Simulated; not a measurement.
**Single-point calculation, with input and output: W**

System: W (Im-3m, 1 atom in the cell).
Method: DFT, PBE, plane waves, PAW, Ueff = 4 eV on W d, spin-polarised.

The structure derives from an entry of the Crystallography Open Database. Figures and captions count atoms from 1; the log counts them from 0 in places.

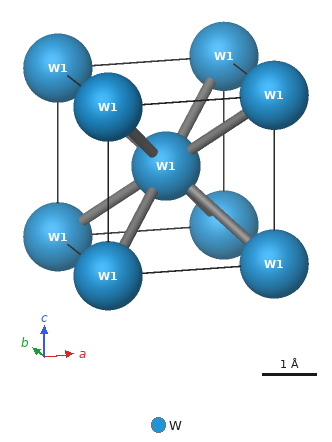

**Figure 1.** The structure as given in the input (ball-and-stick view of the cell 2 times as large as that of the calculation, set on its symmetry axes, seen slightly off an axis; atoms are numbered from 1 in the order of the input). Near neighbours in the crystal (not all of them lie inside the picture): W has 8 W at 2.78 Å.

**Input**
```yaml
crystal:
  lattice:
    - [-1.6075388929, 1.6075388929, 1.6075388929]
    - [1.6075388929, -1.6075388929, 1.6075388929]
    - [1.6075388929, 1.6075388929, -1.6075388929]
  atoms:
    - { symbol: W, position: [0.0, 0.0, 0.0] }
basis:
  ecutwfc: 420
kpoints:
  mp_grid: { grid: [18, 18, 18] }
hamiltonian:
  xc: pbe
  hubbard: { sites: [{ species: W, l: d, u_eff: 4.0 }], double_counting: fll }
scf:
  occupations: { method: gaussian, width: 0.1 }
output:
  forces: true
  eigenvalues: true
  stress: true
magnetization:
  spin_polarized: true
```

Machine: 1 thread of Intel Xeon (Sapphire Rapids), 32 GiB of memory available, shared host.

Launched with:
```bash
dft run input.yaml --threads 1 --pin off --max-ram 2560MiB --backend cpu --events-out ev --progress --plain --runs-dir out
```

**The program's output**
```
W: projections on atomic orbitals take those of the free atom [Kr 4d10 4f14] 5s2 5p6 5d4 6s2, of charge +0.00 (hamiltonian.pseudopotentials.projection_atoms); the dataset's partial waves leave at most 6.5e-5 of an orbital's norm unspanned inside its sphere
band count auto-derived: 13 (N_el = 14.0; filled up to band 7; 11 by the electrons, moments and atoms)
Engine: dft, x86_64-unknown-linux-gnu
Pseudopotentials: kind: paw
Pseudopotential: W, paw, valence charge 14, recommended cutoff 420 eV (normal), W.paw
Functional definition: PBE
  parameter kappa = 0.804
  parameter beta = 0.06672455060314922
  exchange = pbe_x(kappa = kappa, mu = beta*pi^2/3)
  correlation = pbe_c(beta = beta)
Crystal: 1 atoms, lattice volume = 16.617 Å³
Basis set: ecut = 420 eV, 321 PW (Γ), exchange–correlation on 40×40×40 points (8 copies of the dense FFT grid, shifted against one another)
Bands: 13, of which v1, the nominal top of the filled ones, is band 7 counted from 1 (6 counted from 0)
Symmetry: 48 space group operations
Space group: Im-3m (ITA 229), of the structure as read, at distance tolerance 2.6e-5 Å
k-points: 195 of 5832
Non-local potential: W, projectors of the file, l = 0: 3, l = 1: 2, l = 2: 2, l = 3: 1
PAW form: soft (Blöchl's): semilocal exchange-correlation on the pseudo side does not see the compensation charge
PAW one-centre angular grid: W, 590 points (default); XC on 64 Gauss nodes
Initial density: superposition of atomic densities (chi_scale 0.1, normalization cell)
Initial wavefunctions: pseudopotential atomic-orbital guess
Functional: x = pbe(κ = 0.804, μ = 0.2195149727645171), c = pbe(β = 0.06672455060314922)
SCF iter   1: F=—  HF=-10379.062875 eV  |F-HF|=—  |Δ(HF+E_count)|=         —  Δρ=4.89e-2 (↑3.40e-2 ↓4.89e-2)  dr2=4.84e-1  dr2_m=1.44e-1  M=0.875 μB ∫|m|=0.875 μB  ethr=3.10e-3  ⟨swp⟩=5.1  Hψ=12310  notcnv=0
Mixer restart at iter 1: flushing history
SCF iter   2: F=—  HF=-10379.732771 eV  |F-HF|=—  |Δ(HF+E_count)|=         —  Δρ=4.93e-2 (↑4.93e-2 ↓3.36e-2)  dr2=6.15e-1  dr2_m=1.07e-1  M=0.121 μB ∫|m|=0.121 μB  β_m=0.30  ethr=3.10e-3  ⟨swp⟩=2.4  Hψ=13467  notcnv=0  defer=2
preconditioner: auto → none  [metal: Δε(μ)=0.033 eV  Ē_g=11.950 eV  σ=0.100 eV  W_gap=0.19  n_scr=0 (ndim 8)  ℏωp=22.3 eV  f_vac=0.000  D(μ)=0.25/eV (n_scr^D=0)]
SCF iter   3: F=—  HF=-10379.752817 eV  |F-HF|=—  |Δ(HF+E_count)|=   2.00e-2  Δρ=3.07e-2 (↑3.07e-2 ↓2.34e-2)  dr2=1.73e-1  dr2_m=5.23e-2  M=0.118 μB ∫|m|=0.118 μB  β_m=0.53  ethr=3.10e-3  ⟨swp⟩=2.3  Hψ=9029  notcnv=0  defer=282
SCF iter   4: F=—  HF=-10379.932686 eV  |F-HF|=—  |Δ(HF+E_count)|=   1.80e-1  Δρ=8.96e-3 (↑7.11e-3 ↓8.96e-3)  dr2=7.33e-3  dr2_m=5.29e-3  M=0.048 μB ∫|m|=0.052 μB  β_m=0.76  ethr=1.23e-3  ⟨swp⟩=2.5  Hψ=8797  notcnv=0  defer=410
Mixer restart at iter 4: flushing history
SCF iter   5: F=—  HF=-10379.963853 eV  |F-HF|=—  |Δ(HF+E_count)|=         —  Δρ=6.99e-4 (↑6.99e-4 ↓6.99e-4)  dr2=1.78e-4  dr2_m=0.00e0  M=0.000 μB ∫|m|=0.000 μB  β_m=0.76  ethr=5.23e-5  ⟨swp⟩=4.0  Hψ=9909  notcnv=0  defer=60
SCF iter   6: F=—  HF=-10379.964257 eV  |F-HF|=—  |Δ(HF+E_count)|=   4.04e-4  Δρ=2.94e-4 (↑2.94e-4 ↓2.94e-4)  dr2=3.08e-5  dr2_m=0.00e0  M=0.000 μB ∫|m|=0.000 μB  β_m=0.88  ethr=1.27e-6  ⟨swp⟩=2.9  Hψ=5515  notcnv=0  defer=60
SCF iter   7: F=—  HF=-10379.964356 eV  |F-HF|=—  |Δ(HF+E_count)|=   9.87e-5  Δρ=1.72e-4 (↑1.72e-4 ↓1.72e-4)  dr2=1.81e-5  dr2_m=0.00e0  M=0.000 μB ∫|m|=0.000 μB  β_m=0.82  ethr=2.20e-7  ⟨swp⟩=2.0  Hψ=3432  notcnv=0  defer=60
SCF iter   8: F=—  HF=-10379.964355 eV  |F-HF|=—  |Δ(HF+E_count)|=   1.09e-6  Δρ=2.12e-5 (↑2.12e-5 ↓2.12e-5)  dr2=1.43e-7  dr2_m=0.00e0  M=0.000 μB ∫|m|=0.000 μB  β_m=0.91  ethr=1.29e-7  ⟨swp⟩=2.1  Hψ=3305  notcnv=0  defer=60
SCF iter   9: F=-10379.964355 eV  HF=-10379.964355 eV  |F-HF|=1.19e-9  |Δ(HF+E_count)|=   1.68e-7  Δρ=1.72e-6 (↑1.72e-6 ↓1.72e-6)  dr2=1.77e-9  dr2_m=0.00e0  M=0.000 μB ∫|m|=0.000 μB  ethr=7.14e-10  ⟨swp⟩=7.3  Hψ=11454  notcnv=0
SCF 1 converged in 9 iterations: F = -10379.964355 eV  dr2 = 1.77e-9
  greatest PAW one-centre occupation: 1.000 electrons in one spin orbital (limit 2), on the W atom at site 0 (counted from 0), in its partial waves of l = 0
SCF converged after 9 iterations
Magnetization: 0.0000 μB (7.0000 up, 7.0000 down)
Absolute magnetization: 0.0000 μB (∫|ρ↑−ρ↓|)
Spin contamination: 0.0000 ħ² per cell (⟨S²⟩ above its minimum at these occupations)
Per-site moments (μB) at R_I (Å): [(0.0, 1.1485398530289024)]
Free energy (F): -10379.964355 eV
Harris-Foulkes:  -10379.964355 eV  (|F-HF|=1.19e-9)
Internal energy: -10379.962439 eV  (E = F + TS)
E sigma→0 (E₀):  -10379.963397 eV
Entropy (-TS):   -0.001916 eV (-1.916 meV/atom)
Fermi energy:    21.279377 eV
--- Per-component energies (eV) ---
  E_band       = -97.449246
  E_kinetic    = 448.363914
  E_local      = -631.658479  (includes V_loc(G=0)·N_el)
  E_nonlocal   = 0.124483
  E_hartree    = 224.483982
  E_xc         = -266.414203
  E_vxc        = -238.079051  (∫ρ·V_xc dr)
  E_hubbard    = 4.765849  (on-site DFT+U / exact-exchange correction)
  E_vhub       = -0.412165  (the Hubbard potential's part of the band-sum identity)
  E_paw        = -8562.291824  (= ΣΔE_a)
  E_vpaw       = -124.754634  (= ΣTr[D̂ρ^β])
  E_aug_tail   = -0.000063  (compensation charges beyond the density's cutoff)
  E_ewald      = -1597.336098
  E_smearing   = -0.001916  (= −TS)
  E_closure    = 0.000000  (closes the sum)
  Σ components = -10379.964355   (vs F -10379.964355, Δ=0.00e0)
--- Forces (eV/Å), atoms counted from 1 ---
  atom   1  W     -0.00000000     0.00000000     0.00000000
  max |Σ_I F_I| component: 6.37e-32 eV/Å
--- Stress (GPa, compression-positive) ---
       -5.006921      -0.000000      -0.000000
        0.000000      -5.006921      -0.000000
       -0.000000      -0.000000      -5.006921
  P = ⅓ Tr σ = -5.0069 GPa (-50.069 kbar)
--- Band table (eV; the first three rows and the last of 390) ---
  k-point 0 ↑: bands = ["-52.6927", "-16.3601", "-16.3601", "-16.3601", "12.0756", "19.9657", "19.9657", "19.9657", "24.1361", "24.1361", "35.8372", "35.8372", "35.8372"]
  k-point 1 ↑: bands = ["-52.6895", "-16.3960", "-16.3714", "-16.3602", "12.2172", "19.8807", "19.9486", "20.1020", "23.9987", "24.1374", "35.9558", "36.0761", "36.1736"]
  k-point 2 ↑: bands = ["-52.6801", "-16.4984", "-16.4041", "-16.3606", "12.6269", "19.6455", "19.8833", "20.5064", "23.6901", "24.1476", "36.2488", "36.7712", "37.0248"]
  k-point 194 ↓: bands = ["-52.5012", "-17.1396", "-17.1396", "-17.1396", "16.5181", "16.5181", "25.9582", "25.9582", "25.9582", "29.3255", "29.3255", "29.3255", "36.6718"]
Occupation matrices written to [file]
```

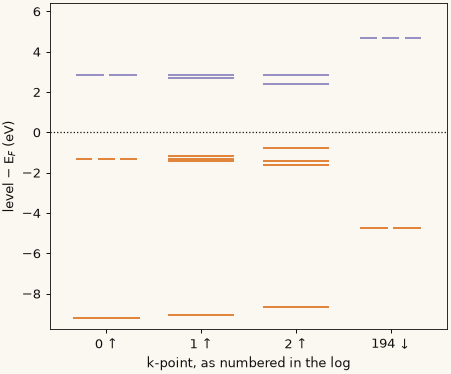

**Figure 2.** Kohn–Sham levels near the Fermi level (dotted) at the few k-points that the log prints; levels within 0.02 eV of each other stand side by side. The system is metallic on the full mesh.

**Summary**

```json
{"quantity": "outcome", "value": "converged"}
{"quantity": "space group (tolerance 0.01 Å)", "value": "Im-3m (229)"}
{"quantity": "electrons treated", "value": "14"}
{"quantity": "free energy", "value": "−10379.9644 eV"}
{"quantity": "Fermi energy", "value": "21.279 eV"}
{"quantity": "gap on the k-point mesh", "value": "none (metallic)"}
{"quantity": "net moment of the cell", "value": "0.00 μB"}
{"quantity": "integrated absolute moment", "value": "0.00 μB"}
{"quantity": "pressure", "value": "−5.01 GPa"}
{"quantity": "largest force (length of the vector)", "value": "under 0.001 eV/Å"}
{"quantity": "wall time", "value": "5.9 s"}
{"quantity": "peak memory", "value": "0.41 GiB"}
```

Settings chosen away from the usual ones: hamiltonian.hubbard set to {"sites": [{"species": "W", "l": "d", "u_eff": 4.0}], "double_counting": "fll"}; magnetization set to {"spin_polarized": true}. The program warns: spin is on but no starting moments are given; the state was not tested for a lower one. Spin–orbit coupling is left out, which matters for W. The cell is under a tension of 5.0 GPa at this level, so it is not at its equilibrium volume.
